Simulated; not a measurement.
# Yb: valence-band photoemission

Aim: the valence spectrum of Yb from He I to hard X-rays, and which orbitals make each feature.

Method: DFT, PBE, plane-wave PAW, default files, scalar-relativistic, in the first sound run; inputs show where later runs differ.

## Step 1: The starting structure

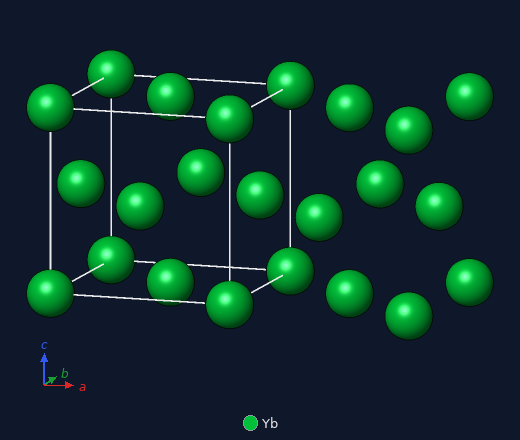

Start, viewed from a free direction; ytterbium green. 2×1×1 cells are drawn. This picture shows the conventional cell, with its axes. Some periodic images of atoms are drawn too.

## Step 2: Self-consistent run, DOS and bands

First the ground state, then the DOS by atom and shell, which the cross sections turn into spectra. The DOS is taken on a denser mesh than the density.

input.yaml reads:

```yaml
crystal:
  lattice:
    - [0.0, 2.7431, 2.7431]
    - [2.7431, 0.0, 2.7431]
    - [2.7431, 2.7431, 0.0]
  atoms:
    - { symbol: Yb, position: [0.0, 0.0, 0.0], spin: 1.0 }
magnetization:
  spin_polarized: true
kpoints:
  mp_grid: { grid: [14, 14, 14] }
  band_path:
    path:
      - [[0.0, 0.0, 0.0], [0.5, 0.0, 0.5], [0.625, 0.25, 0.625]]
      - [[0.375, 0.375, 0.75], [0.0, 0.0, 0.0], [0.5, 0.5, 0.5], [0.5, 0.25, 0.75], [0.5, 0.0, 0.5]]
    npoints: 15
scf:
  occupations: { method: fermi_dirac, width: 0.05 }
  n_extra_bands: 8
hamiltonian:
  xc: pbe
  pseudopotentials: { kind: paw }
output:
  forces: true
  stress: true
  dos:
    projected: true
    de: 0.05
    e_range: [-36, 12]
    nscf_kmesh: { grid: [22, 22, 22] }
  fatbands: true
```

Command:

```bash
$ dft run input.yaml --threads 2 --pin off --max-ram 4096MiB --backend cpu --events-out ev --progress --plain --runs-dir out
```

Numbers of over 12 decimals in the logs are rounded to 6 here.

Log:

```text
Warning: where an SCF of this run starts from atoms to list the orders of its open shells, Yb (site 0, from 0) starts with 0.44 μB on its 4f shell and 0.44 μB on its 5d shell, in the place of the 1.00 μB that the deck gives it: its open shells can hold no more by Hund's first rule. To start from spheres of the given moment, type scf.initial_density.shell_occupations: []
Yb: projections on atomic orbitals take those of the free atom [Kr 4d10] 4f14 5s2 5p6 5d0 6s2, of charge +0.00 (hamiltonian.pseudopotentials.projection_atoms); the dataset's partial waves leave at most 1.5e-4 of an orbital's norm unspanned inside its sphere
scf.n_extra_bands = 8 over 12 filled bands (N_el = 24.0): the run solves 20 bands
Engine: dft, aarch64-unknown-linux-gnu
Pseudopotentials: kind: paw
Pseudopotential: Yb, paw, valence charge 24, recommended cutoff 420 eV (normal), Yb.paw
Functional definition: PBE
  parameter kappa = 0.804
  parameter beta = 0.066725
  exchange = pbe_x(kappa = kappa, mu = beta*pi^2/3)
  correlation = pbe_c(beta = beta)
Crystal: 1 atoms, lattice volume = 41.281 Å³
Basis set: ecut = 420 eV, 869 PW (Γ), exchange–correlation on 54×54×54 points (8 copies of the dense FFT grid, shifted against one another)
Bands: 20, of which v1, the nominal top of the filled ones, is band 12 counted from 1 (11 counted from 0)
Symmetry: 48 space group operations
Space group: Fm-3m (ITA 225), of the structure as read, at distance tolerance 3.5e-5 Å
Magnetic group: BNS 225.116 (UNI 1618), of the structure as read, at distance tolerance 3.5e-5 Å
k-points: 104 of 2744
Non-local potential: Yb, projectors of the file, l = 0: 3, l = 1: 2, l = 2: 2, l = 3: 3
PAW form: soft (Blöchl's): semilocal exchange-correlation on the pseudo side does not see the compensation charge
PAW one-centre angular grid: Yb, 590 points (default); XC on 64 Gauss nodes
Initial density: superposition of atomic densities (chi_scale 0.1, normalization cell)
Starting moments: Σ|m| = 1 μB on 1 of 1 site
Initial wavefunctions: pseudopotential atomic-orbital guess
Functional: x = pbe(κ = 0.804, μ = 0.219515), c = pbe(β = 0.066725)
iter 1 solved again at ethr=2.09e-4 eV; its pass at ethr=3.10e-3 eV (dr2=5.02e-2 eV) is discarded
SCF iter   1: F=—  HF=-13794.828745 eV  |F-HF|=—  |Δ(HF+E_count)|=         —  Δρ=2.53e-2 (↑2.53e-2 ↓2.18e-2)  dr2=5.04e-2  dr2_m=2.04e-1  M=0.341 μB ∫|m|=0.341 μB  β_m=0.30  ethr=2.09e-4  ⟨swp⟩=2.0  Hψ=28970  notcnv=0
Mixer restart at iter 1: flushing history
preconditioner: auto → Kerker (q_TF=auto, 2.492 Å⁻¹)  [metal: Δε(μ)=0.014 eV  Ē_g=12.305 eV  σ=0.050 eV  W_gap=0.07  n_scr=14 (ndim 8)  ℏωp=27.1 eV  f_vac=0.000  D(μ)=4.08/eV (n_scr^D=58)]
spin=Collinear: Kerker preconditioning applied to the charge; magnetization (m = ρ↑ − ρ↓) channel mixes plain (no charge-response kernel on spin).
SCF iter   2: F=—  HF=-13794.845043 eV  |F-HF|=—  |Δ(HF+E_count)|=   1.63e-2  Δρ=1.95e-2 (↑1.91e-2 ↓1.95e-2)  dr2=2.97e-2  dr2_m=1.36e-1  M=0.284 μB ∫|m|=0.284 μB  β_m=0.52  ethr=2.09e-4  ⟨swp⟩=1.6  Hψ=4705  notcnv=0
SCF iter   3: F=—  HF=-13794.993695 eV  |F-HF|=—  |Δ(HF+E_count)|=   1.49e-1  Δρ=9.25e-3 (↑9.25e-3 ↓4.09e-3)  dr2=1.08e-2  dr2_m=1.59e-2  M=0.082 μB ∫|m|=0.093 μB  β_m=0.49  ethr=1.24e-4  ⟨swp⟩=3.1  Hψ=11400  notcnv=0
SCF iter   4: F=—  HF=-13794.963224 eV  |F-HF|=—  |Δ(HF+E_count)|=   3.05e-2  Δρ=6.41e-3 (↑6.41e-3 ↓2.46e-3)  dr2=2.80e-2  dr2_m=1.89e-3  M=0.038 μB ∫|m|=0.072 μB  β_m=0.74  ethr=4.48e-5  ⟨swp⟩=3.2  Hψ=11800  notcnv=0  defer=433
SCF iter   5: F=—  HF=-13794.974020 eV  |F-HF|=—  |Δ(HF+E_count)|=   1.08e-2  Δρ=3.37e-3 (↑2.38e-3 ↓3.37e-3)  dr2=1.43e-2  dr2_m=1.53e-4  M=0.042 μB ∫|m|=0.059 μB  β_m=0.87  ethr=4.48e-5  ⟨swp⟩=2.5  Hψ=7270  notcnv=0  defer=433
SCF iter   6: F=—  HF=-13794.988223 eV  |F-HF|=—  |Δ(HF+E_count)|=   1.42e-2  Δρ=2.63e-3 (↑2.63e-3 ↓1.68e-3)  dr2=2.29e-3  dr2_m=1.59e-3  M=0.014 μB ∫|m|=0.026 μB  β_m=0.91  ethr=4.48e-5  ⟨swp⟩=3.1  Hψ=9749  notcnv=0  defer=433
SCF iter   7: F=—  HF=-13794.986435 eV  |F-HF|=—  |Δ(HF+E_count)|=   1.79e-3  Δρ=2.00e-3 (↑8.22e-4 ↓2.00e-3)  dr2=6.47e-4  dr2_m=7.31e-4  M=0.023 μB ∫|m|=0.028 μB  β_m=0.83  ethr=9.56e-6  ⟨swp⟩=2.4  Hψ=7613  notcnv=0  defer=433
SCF iter   8: F=—  HF=-13794.987725 eV  |F-HF|=—  |Δ(HF+E_count)|=   1.29e-3  Δρ=3.14e-4 (↑1.21e-4 ↓3.14e-4)  dr2=3.22e-5  dr2_m=1.40e-5  M=0.012 μB ∫|m|=0.016 μB  β_m=0.91  ethr=2.70e-6  ⟨swp⟩=3.0  Hψ=7581  notcnv=0  defer=431
SCF iter   9: F=—  HF=-13794.987803 eV  |F-HF|=—  |Δ(HF+E_count)|=   7.83e-5  Δρ=5.29e-5 (↑5.14e-5 ↓5.29e-5)  dr2=1.76e-6  dr2_m=5.72e-7  M=0.006 μB ∫|m|=0.008 μB  β_m=0.96  ethr=1.34e-7  ⟨swp⟩=3.2  Hψ=8635  notcnv=0  defer=432
SCF iter  10: F=—  HF=-13794.987812 eV  |F-HF|=—  |Δ(HF+E_count)|=   8.77e-6  Δρ=7.21e-5 (↑3.13e-5 ↓7.21e-5)  dr2=7.41e-7  dr2_m=9.88e-7  M=0.004 μB ∫|m|=0.005 μB  β_m=0.98  ethr=7.32e-9  ⟨swp⟩=2.8  Hψ=7664  notcnv=0  defer=429
SCF iter  11: F=—  HF=-13794.987815 eV  |F-HF|=—  |Δ(HF+E_count)|=   2.85e-6  Δρ=2.97e-5 (↑2.97e-5 ↓1.54e-5)  dr2=5.30e-7  dr2_m=7.08e-8  M=0.002 μB ∫|m|=0.002 μB  β_m=0.99  ethr=3.09e-9  ⟨swp⟩=3.1  Hψ=8266  notcnv=0  defer=427
SCF iter  12: F=—  HF=-13794.987817 eV  |F-HF|=—  |Δ(HF+E_count)|=   2.33e-6  Δρ=7.29e-6 (↑7.29e-6 ↓7.09e-6)  dr2=6.66e-8  dr2_m=5.95e-10  M=0.000 μB ∫|m|=0.000 μB  β_m=0.99  ethr=2.21e-9  ⟨swp⟩=2.9  Hψ=7830  notcnv=0  defer=426
SCF iter  13: F=—  HF=-13794.987818 eV  |F-HF|=—  |Δ(HF+E_count)|=   2.10e-7  Δρ=1.39e-6 (↑1.39e-6 ↓1.31e-6)  dr2=2.45e-9  dr2_m=9.93e-11  M=0.000 μB ∫|m|=0.000 μB  β_m=1.00  ethr=2.78e-10  ⟨swp⟩=3.3  Hψ=8460  notcnv=0  defer=426
SCF iter  14: F=-13794.987818 eV  HF=-13794.987818 eV  |F-HF|=2.14e-8  |Δ(HF+E_count)|=   6.92e-9  Δρ=3.19e-6 (↑3.08e-6 ↓3.19e-6)  dr2=1.40e-8  dr2_m=1.15e-11  M=0.000 μB ∫|m|=0.000 μB  ethr=1.02e-11  ⟨swp⟩=7.6  Hψ=20892  notcnv=0
SCF 1 converged in 14 iterations: F = -13794.987818 eV  dr2 = 1.40e-8
  greatest PAW one-centre occupation: 0.997 electrons in one spin orbital (limit 2), on the Yb atom at site 0 (counted from 0), in its partial waves of l = 0
WARN: the starting moments were not kept: the SCF closed with an absolute magnetisation of 3.4e-5 μB, where they sum to 1 μB in size (1 site). That is at most 0.1 of that sum. Measured as dr2_m measures the in/out step, that magnetisation stands 1.3e-10 eV from none, at or under the dr2_threshold of 1.0e-7 eV: it is no larger than a step whose dr2_m would equal this threshold. The system may hold no moment; this SCF  [...]
NSCF: frozen V_eff on 92 k-points
NSCF: frozen V_eff on 328 k-points
SCF converged after 14 iterations
Magnetization: 0.0000 μB (12.0000 up, 12.0000 down)
Absolute magnetization: 0.0000 μB (∫|ρ↑−ρ↓|, with the PAW one-centre terms)
Spin contamination: 0.0000 ħ² per cell (⟨S²⟩ above its minimum at these occupations)
Per-site moments (μB) at R_I (Å): [(8.33966106656076e-6, 1.600223)]
Free energy (F): -13794.987818 eV
Harris-Foulkes:  -13794.987818 eV  (|F-HF|=2.14e-8)
Internal energy: -13794.972694 eV  (E = F + TS)
E sigma→0 (E₀):  -13794.980256 eV
Entropy (-TS):   -0.015124 eV (-15.124 meV/atom)
Fermi energy:    9.062416 eV
--- Per-component energies (eV) ---
  E_band       = -39.304415
  E_kinetic    = 350.591428
  E_local      = -6576.899516  (includes V_loc(G=0)·N_el)
  E_nonlocal   = 554.935611
  E_hartree    = 2860.081365
  E_xc         = -161.410715
  E_vxc        = -200.813716  (∫ρ·V_xc dr)
  E_paw        = -7356.507342  (= ΣΔE_a)
  E_vpaw       = 112.706422  (= ΣTr[D̂ρ^β])
  E_aug_tail   = 0.000003  (compensation charges beyond the density's cutoff)
  E_ewald      = -3465.763528
  E_smearing   = -0.015124  (= −TS)
  E_closure    = 0.000000  (closes the sum)
  Σ components = -13794.987818   (vs F -13794.987818, Δ=0.00e0)
--- Forces (eV/Å), atoms counted from 1 ---
  atom   1  Yb    -0.00000000    -0.00000000    -0.00000000
  max |Σ_I F_I| component: 2.47e-32 eV/Å
--- Stress (GPa, compression-positive) ---
       -2.148768       0.000000       0.000000
        0.000000      -2.148768      -0.000000
       -0.000000       0.000000      -2.148768
  P = ⅓ Tr σ = -2.1488 GPa (-21.488 kbar)
--- Band table (eV; the first three rows and the last of 208) ---
  k-point 0 ↑: bands = [... 8 lower, 8.6808, 8.7527, 8.7527, 8.7527, 11.8053, 11.8053, 11.8053, 13.6566, ... 4 higher]
  k-point 1 ↑: bands = [... 8 lower, 8.6830, 8.7477, 8.7477, 8.7528, 11.6565, 11.8582, 11.8582, 13.5919, ... 4 higher]
  k-point 2 ↑: bands = [... 8 lower, 8.6892, 8.7347, 8.7347, 8.7532, 11.2790, 11.9778, 11.9778, 13.4733, ... 4 higher]
  k-point 103 ↓: bands = [... 8 lower, 8.6908, 8.7032, 8.7233, 9.0649, 9.6689, 9.8847, 11.6024, 15.2369, ... 4 higher]
```

Elapsed: 17 s, on 2 threads of Arm Neoverse V2, shared host; peak memory 0.46 GiB.

Reading the cycles: dr2 is the Hartree energy of the density residual (eV), the measure of convergence; HF is the Harris–Foulkes estimate of the energy, which meets the free energy F at convergence.

This step gave:

| Quantity | Value |
| --- | --- |
| free energy | -13794.9878 eV |
| energy at zero smearing | -13794.9803 eV |
| smearing term TS | 0.01512 eV |
| Fermi energy | 9.062 eV |
| symmetry operations | 48 |
| pressure | -2.149 GPa |
| zero of energy | Fermi level |
| share of occupied states in no projected shell | 0.0018 of the occupied states in the window |
| DOS at the Fermi level | 0.8685 states/eV/cell |

Electronic bands along the path, in eV, zero at the Fermi level; # counts the bands kept:

| point | up #6 | up #7 | up #8 | up #9 | down #6 | down #7 | down #8 | down #9 |
| --- | --- | --- | --- | --- | --- | --- | --- | --- |
| Γ | -0.31 | -0.31 | -0.31 | 2.75 | -0.31 | -0.31 | -0.31 | 2.75 |
| X | -0.34 | -0.33 | -0.33 | 0.29 | -0.34 | -0.33 | -0.33 | 0.29 |
| U | -0.33 | -0.32 | -0.12 | 0.14 | -0.33 | -0.32 | -0.12 | 0.14 |
| jump to K | -0.33 | -0.32 | -0.12 | 0.14 | -0.33 | -0.32 | -0.12 | 0.14 |
| Γ | -0.31 | -0.31 | -0.31 | 2.75 | -0.31 | -0.31 | -0.31 | 2.75 |
| L | -0.32 | -0.32 | -0.30 | 0.12 | -0.32 | -0.32 | -0.30 | 0.12 |
| W | -0.36 | -0.34 | 0.07 | 0.71 | -0.36 | -0.34 | 0.07 | 0.71 |
| X | -0.34 | -0.33 | -0.33 | 0.29 | -0.34 | -0.33 | -0.33 | 0.29 |

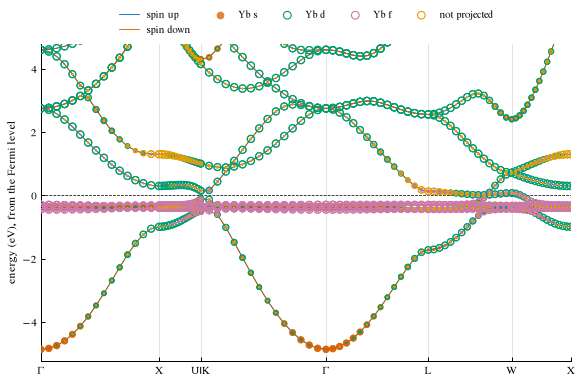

Electronic bands along the path; the two colours are the two spins; dots are coloured as in the legend, and their area grows with the weight.

The DOS has structure finer than the step of the table below, so its rows give means over 2.5 eV, whole bins alone (the curve runs from -25.7 to 6.12 eV). Peaks (eV: height): total -24.07: 38.2, -0.38: 111; Yb 4f -0.38: 109; Yb 5d 0.42: 1.99, 2.92: 2.12, 3.33: 2.16, 6.03: 2.38; Yb 6s -1.68: 0.210, 1.32: 0.144, 4.92: 0.486, 6.03: 0.857; Yb 6p* 0.12: 0.315, 1.23: 0.320, 5.03: 0.548, 6.03: 0.413.

* holds the states left over by the projection beside any projected weight of its own. DOS against E, zero at the Fermi level; means over each step; values in states/eV/cell:

| E (eV) | total | Yb 4f | Yb 5d | Yb 6s | Yb 6p* | Yb 5p |
| --- | --- | --- | --- | --- | --- | --- |
| -7.5 | 0 | 0 | 0 | 0 | 0 | 0 |
| -5.0 | 0.0601 | 0 | 0.00829 | 0.0513 | 5.8e-4 | 0 |
| -2.5 | 0.439 | 0.00301 | 0.235 | 0.190 | 0.0123 | 0 |
| 0.0 | 6.80 | 5.59 | 1.06 | 0.0719 | 0.0882 | 0 |
| 2.5 | 1.39 | 0.00951 | 1.26 | 0.0722 | 0.0483 | 0 |

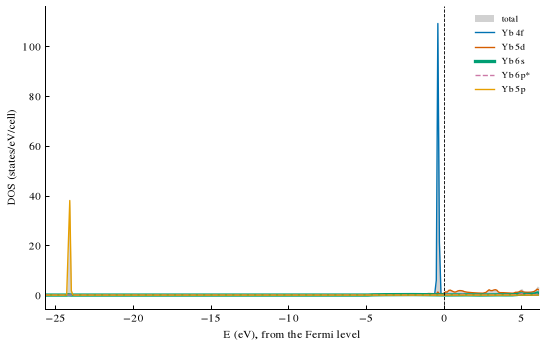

DOS against E.

Simulated valence spectra by photon energy, shown to 13 eV, since a deeper line would dwarf them at some energies; the 100 % can be that line's tail at the edge; this run's widths, added to any smearing of the DOS itself: Gaussian 0.2 eV, Lorentzian 0.2 eV. The intensity by binding energy, zero at the Fermi level; values in % of the maximum within 13 eV:

| binding energy (eV) | 21.2 eV | 40.8 eV | 1486.7 eV | 5414.7 eV |
| --- | --- | --- | --- | --- |
| 0 | 19.7 | 15.2 | 14.2 | 14.5 |
| 2 | 9.34 | 2.30 | 0.708 | 1.48 |
| 4 | 1.26 | 0.366 | 0.147 | 0.466 |
| 6 | 0.108 | 0.0794 | 0.0499 | 0.0691 |
| 8 | 0.0516 | 0.0559 | 0.0277 | 0.0445 |
| 10 | 0.0307 | 0.0515 | 0.0181 | 0.0380 |
| 12 | - | 0.0570 | 0.0135 | 0.0393 |

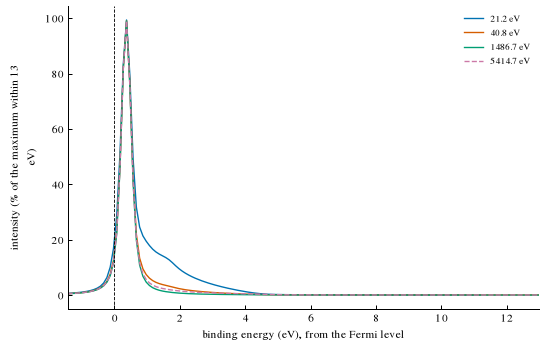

Intensity against binding energy.

Maxima picked by a test of local sharpness, so broad peaks and shoulders can be missing; peaks within 0.45 eV of a curve's cut are left out. Valence peaks, by row:

| photon energy (eV) | binding energy (eV) | height (% of the maximum within 13 eV) | main shell | its share (%) |
| --- | --- | --- | --- | --- |
| 21.2 | 0.35 | 100 | Yb 4f | 82.89 |
| 40.8 | 24.1 | 412.5 | Yb 5p | 99.86 |
| 40.8 | 0.35 | 100 | Yb 4f | 96.7 |
| 1487 | 24.1 | 19.77 | Yb 5p | 99.8 |
| 1487 | 0.35 | 100 | Yb 4f | 99.81 |
| 5415 | 24.1 | 253.9 | Yb 5p | 99.92 |
| 5415 | 0.35 | 100 | Yb 4f | 98.89 |

The spectra weight each projected shell by its atomic cross section (Dirac–Hartree–Slater) and angular factor, for linear light with the analyser at 0° from the polarisation. Broadening, on top of any smearing of the DOS itself: a Gaussian of 0.2 eV and a Lorentzian of 0.2 eV plus 0 times the binding energy (full widths), Fermi edge at 300 K. Curves are cut 10 eV under the photon energy, above any shell that the free atom's threshold puts out of reach, or at the lower edge of the window: 11.2 eV at 21.2 eV, 25.7 eV at 40.8 eV, 25.7 eV at 1486.7 eV and 25.7 eV at 5414.7 eV. A star in tables and legends marks shells that hold the states left over by the projection (0.2 % of the filled ones), a stand-in for orbitals that the files don't project on. Dipole terms alone, which is rough above 3 keV; no background, satellites or final-state effects.

How the area divides among the shells (%):

| shell | 21.2 eV | 40.8 eV | 1486.7 eV | 5414.7 eV |
| --- | --- | --- | --- | --- |
| Yb 5p | 0.0 | 78.9 | 16.7 | 70.9 |
| Yb 5d | 49.5 | 3.0 | 0.8 | 1.3 |
| Yb 4f | 50.2 | 18.0 | 82.3 | 26.9 |

The starting moments died away, so the state found is non-magnetic. At the Fermi level the DOS is 0.87 states/eV a cell, and on the broadened curves Yb 5d holds 75 % of the total there.

[end of part 1 of 4]

[Logs are printed without paths, hosts, clocks, repeated set-up lines and the standing remarks that a program may print on its own settings, such as how far it seeks lower states.]

[Hosts, paths, dates, database ids (printed as entryN), source tags and the programs' standing remarks are cut or masked in the printed files.]

[Maps of the electrostatic potential energy from the program leave out the sawtooth potential of an applied field or a dipole correction, so their vacuum need not be flat; work functions include it.]

[Peak lists hold at most the 14 tallest peaks of each spectrum; further lines can be left out.]
